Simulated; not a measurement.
Run report: MoS2, single-point calculation (part 1 of 3)

MoS2 (6 atoms in the cell), computed with DFT PBEsol+U+J, scalar-relativistic, plane waves, PAW, U = 4 eV, J = 0.7 eV on Mo atom 1 d; U = 4 eV, J = 0.7 eV on Mo atom 4 d, spin-polarised.

The structure derives from an entry of the Crystallography Open Database. It belongs to a series of runs on one base structure; here: random orbitals: harmonics, high filling. Figures and captions count atoms from 1; the log counts them from 0 in places.

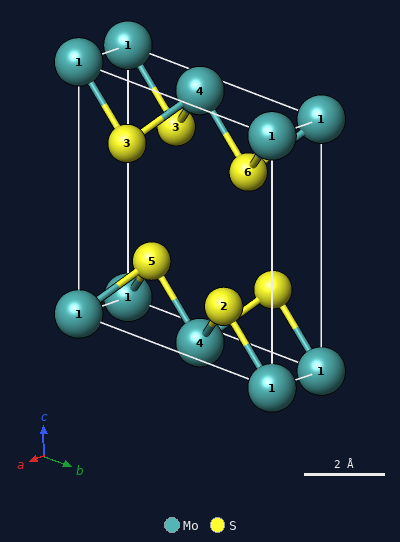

Figure 1. The input geometry (ball-and-stick view of the reduced cell, seen slightly off an axis; atoms are numbered from 1 in the order of the input). Near neighbours in the crystal (not all of them lie inside the picture): Mo has 6 S at 2.39 Å; S has 3 Mo at 2.39 Å.

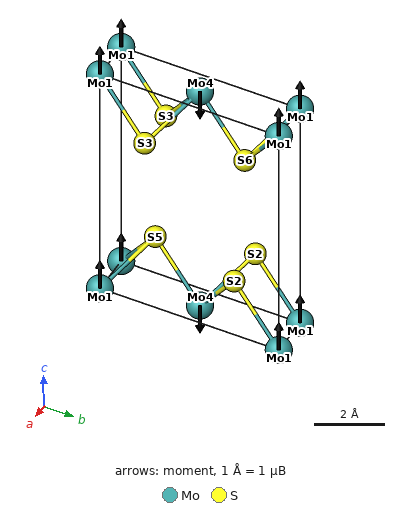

Figure 2. Magnetic moments of the sites as black arrows (ball-and-stick view of the reduced cell, seen slightly off an axis; atoms are numbered from 1 in the order of the input); small moments hardly show. The run is collinear, so the axis drawn is arbitrary. Site moments: Mo4 (−0.85 μB); Mo1 (0.85 μB). They are counted near the atoms and needn't add up to the moment of the cell.

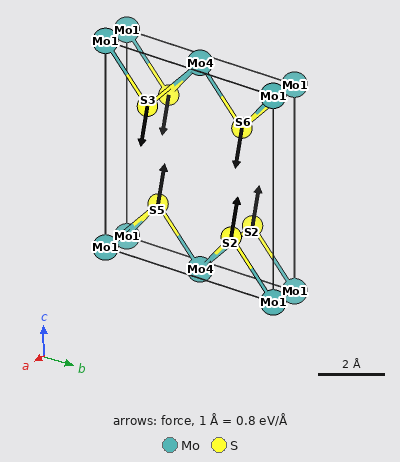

Figure 3. Forces on the atoms as black arrows (ball-and-stick view of the reduced cell, seen slightly off an axis; atoms are numbered from 1 in the order of the input). The largest act on all 4 S atoms (1.03 eV/Å). The geometry is not a stationary point of this energy.

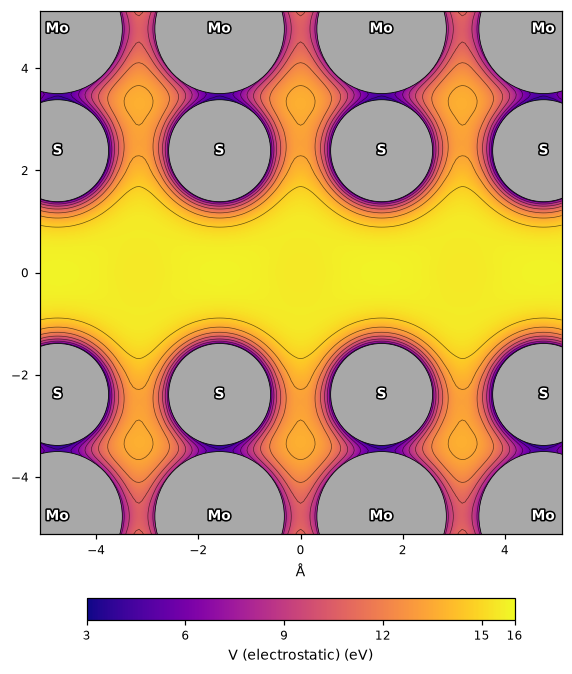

Figure 4. Electrostatic potential (local pseudopotential plus Hartree) felt by an electron on the (101) plane of the conventional cell of the magnetic structure. Grey discs, where drawn, cover atomic cores. Atoms in the plane: Mo and S. Outside the cores the potential energy rises away from the atoms and is highest about 2.4 Å from the nearest atoms; outside the discs it spans about 12 eV, and its zero is arbitrary. The fields are those of the smooth PAW valence density.

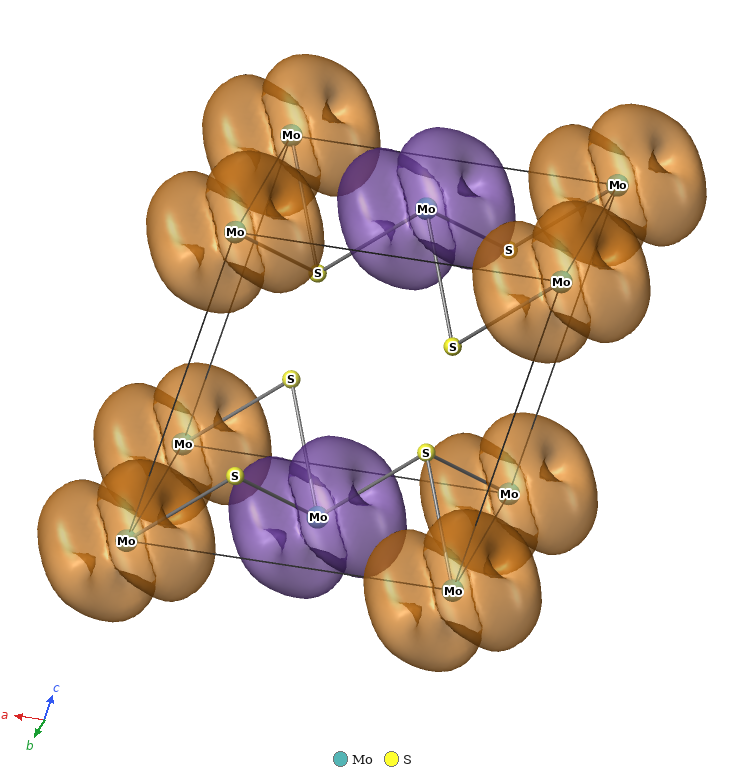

Figure 5. Isosurfaces of the spin density at +0.03 (orange) and −0.03 e/Å³ (purple), seen at an oblique angle. Sticks mark near contacts. The outline is the cell set on symmetry axes of the magnetic structure. The cell of the calculation (6 atoms) carries 0.0 μB net.

The input and output of the run follow.

**Input file**
```yaml
crystal:
  lattice:
    - [1.58550029, 0.91538902, 6.11499825]
    - [-1.58550029, -0.91538902, 12.2299965]
    - [0.0, -3.66155608, 12.2299965]
  atoms:
    - { symbol: Mo, position: [0.0, 0.0, 0.0], spin: 2.0 }
    - { symbol: S, position: [0.75, 0.75, 0.0] }
    - { symbol: S, position: [0.25, 0.25, 0.0] }
    - { symbol: Mo, position: [0.0, 0.0, 0.5], spin: -2.0 }
    - { symbol: S, position: [0.75, 0.75, 0.5] }
    - { symbol: S, position: [0.25, 0.25, 0.5] }
basis:
  ecutwfc: 420
  ecutrho_ratio: 4
kpoints:
  mp_grid: { grid: [7, 7, 7] }
hamiltonian:
  xc: pbesol
  hubbard:
    sites:
      - { site: 0, l: d, u: 4.0, j: 0.7, starting_ns: [{ spin: up, occupation_matrix: s0up }, { spin: down, occupation_matrix: s0down }] }
      - { site: 3, l: d, u: 4.0, j: 0.7, starting_ns: [{ spin: up, occupation_matrix: s3up }, { spin: down, occupation_matrix: s3down }] }
    occupation_matrices:
      s0up:
        matrix:
          - [0.97, 0.0, 0.0, 0.0, 0.0]
          - [0.0, 0.02, 0.0, 0.0, 0.0]
          - [0.0, 0.0, 0.02, 0.0, 0.0]
          - [0.0, 0.0, 0.0, 0.97, 0.0]
          - [0.0, 0.0, 0.0, 0.0, 0.02]
      s0down:
        matrix:
          - [0.02, 0.0, 0.0, 0.0, 0.0]
          - [0.0, 0.02, 0.0, 0.0, 0.0]
          - [0.0, 0.0, 0.02, 0.0, 0.0]
          - [0.0, 0.0, 0.0, 0.02, 0.0]
          - [0.0, 0.0, 0.0, 0.0, 0.02]
      s3up:
        matrix:
          - [0.02, 0.0, 0.0, 0.0, 0.0]
          - [0.0, 0.02, 0.0, 0.0, 0.0]
          - [0.0, 0.0, 0.02, 0.0, 0.0]
          - [0.0, 0.0, 0.0, 0.02, 0.0]
          - [0.0, 0.0, 0.0, 0.0, 0.02]
      s3down:
        matrix:
          - [0.97, 0.0, 0.0, 0.0, 0.0]
          - [0.0, 0.02, 0.0, 0.0, 0.0]
          - [0.0, 0.0, 0.02, 0.0, 0.0]
          - [0.0, 0.0, 0.0, 0.02, 0.0]
          - [0.0, 0.0, 0.0, 0.0, 0.97]
    ns_hold: until_converged
scf:
  occupations: { method: gaussian, width: 0.05 }
  lower_state_search: "off"
  max_iter: 150
output:
  forces: true
  stress: true
  eigenvalues: true
  populations: true
  hubbard: { sites: [{ site: 0, l: d }, { site: 3, l: d }] }
  write_density: true
  write_potential: true
  elf: true
  volumetric_format: npy
magnetization:
  spin_polarized: true
```

Command:
```bash
dft run input.yaml --threads 4 --pin off --max-ram 6144MiB --backend cpu --events-out ev --progress --plain --runs-dir out
```

**Log**
```
Warning: crystal.symmetry: narrowed to the stabiliser of the occupation matrices — unitary ops 4 → 2, anti-unitary 4 → 0; lowered by the specified shells (site 0, l: d), (site 3, l: d); largest admitted image defect 4.4e-16, smallest excluded 4.1e-1 — at a splitting's scale: the group the occupation matrices' own texture admits
basis.fft_grid_basis auto: the FFT boxes are laid along the combinations [[1, 0, 0], [-2, 1, 0], [0, -1, 1]] of the cell's own vectors, 6.383, 5.492 and 3.171 Å long. The dense box has 45×40×24 points. Along the cell's own vectors, as sized, it would have 45×90×90, 8.44 times as many. basis.fft_grid_basis: typed keeps the cell's own vectors: state it where this run's energies or levels are differenced outside the engine with another run's, or held beside a run that keeps those vectors. Those combinations have planes normal to reciprocal vector 3, as the cell's own vectors have. Each planar average written beside output.write_density, output.write_potential has a row for each plane of the box: 24. The volumetric files lie along those combinations, not along the cell's own vectors: a cube or XSF file states them, and fields.json those of NumPy files.
Mo: projections on atomic orbitals take those of the free atom [Ar 3d10] 4s2 4p6 4d5 5s1, of charge +0.00 (hamiltonian.pseudopotentials.projection_atoms); the dataset's partial waves leave at most 6.0e-6 of an orbital's norm unspanned inside its sphere
S: projections on atomic orbitals take those of the free atom [Ne] 3s2 3p4, of charge +0.00 (hamiltonian.pseudopotentials.projection_atoms); the dataset's partial waves leave at most 1.6e-7 of an orbital's norm unspanned inside its sphere
Engine: dft, aarch64-unknown-linux-gnu
Pseudopotentials: kind: paw
Pseudopotential: Mo, paw, valence charge 14, recommended cutoff 420 eV (normal), Mo.paw
Pseudopotential: S, paw, valence charge 6, recommended cutoff 420 eV (normal), S.paw
Functional definition: PBEsol
  exchange = pbesol_x
  correlation = pbesol_c
Crystal: 6 atoms, lattice volume = 106.500 Å³
Basis set: ecut = 420 eV, 2069 PW (Γ), FFT grids on a1, −2a1+a2, −a2+a3, exchange–correlation on 90×80×48 points (8 copies of the dense FFT grid, shifted against one another)
Bands: 34, of which v1, the nominal top of the filled ones, is band 26 counted from 1 (25 counted from 0)
Symmetry: 2 space group operations
k-points: 172 of 343
Non-local potential: Mo, projectors of the file, l = 0: 3, l = 1: 2, l = 2: 2, l = 3: 1
Non-local potential: S, projectors of the file, l = 0: 2, l = 1: 2, l = 2: 2
PAW form: soft (Blöchl's): semilocal exchange-correlation on the pseudo side does not see the compensation charge
PAW frozen core: Mo, regenerated for the run's functional, and the local potential with it (the file was generated under x = pbe(κ = 0.804, μ = 0.2195149727645171), c = pbe(β = 0.06672455060314922))
PAW frozen core: S, regenerated for the run's functional, and the local potential with it (the file was generated under x = pbe(κ = 0.804, μ = 0.2195149727645171), c = pbe(β = 0.06672455060314922))
PAW one-centre angular grid: Mo, 590 points (default); XC on 64 Gauss nodes
PAW one-centre angular grid: S, 110 points (default); XC on 64 Gauss nodes
Initial density: superposition of atomic densities (chi_scale 0.1, normalization cell)
Starting moments: Σ|m| = 4 μB on 2 of 6 sites
Initial wavefunctions: pseudopotential atomic-orbital guess
Functional: x = pbesol(κ = 0.804, μ = 0.12345679012345678), c = pbesol(β = 0.046)
```

The run behind this (6 atoms in its input) needed 2.3 min (wall time) on 4 threads of Arm Neoverse V1, with a peak memory of 1.3 GiB. The host was shared, and the program was a development build.
